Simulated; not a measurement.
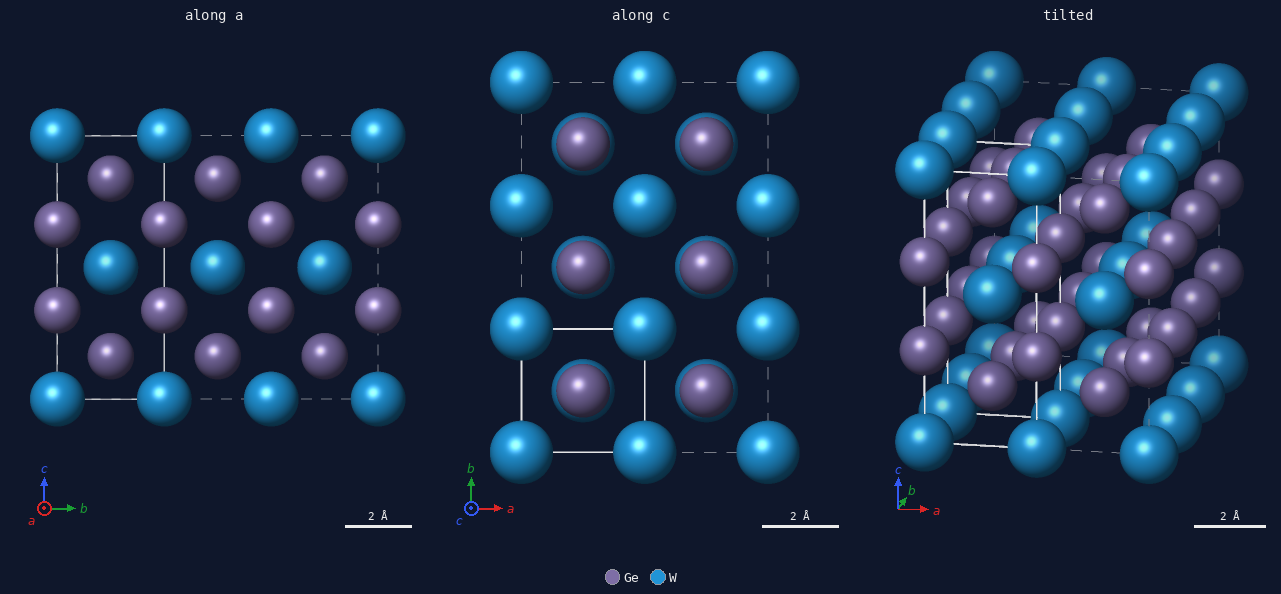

Structure drawing (spheres-only), viewed along the a axis, along the c axis and slightly off an axis. Solid lines give the conventional unit cell, repeated here 2×3×1 times.

Notes on the structure:

This is Ge2W. The atoms follow space group I4/mmm (No. 139); the Bravais lattice is body-centred tetragonal. Counting shared atoms by their share gives 4 Ge, 2 W, or 6 atoms. The Ge atoms are each bonded to five Ge and five W (about 2.6 to 2.7 Å to Ge, 2.6 to 2.7 Å to W). W is coordinated by ten Ge at about 2.6 to 2.7 Å. Not all metal-metal contacts are counted.

Provenance: a structure as deposited in the Crystallography Open Database. The cell was then strained or its atoms displaced on purpose. It was set up as input for a calculation with the program.

Time and hardware: the r2SCAN fixed-volume relaxation behind this (3 atoms in its input) was stopped at its time limit after 5.6 min of wall time on one thread of Arm Neoverse V1, with a peak memory of 0.98 GiB. The host was shared, and the program was a development build.
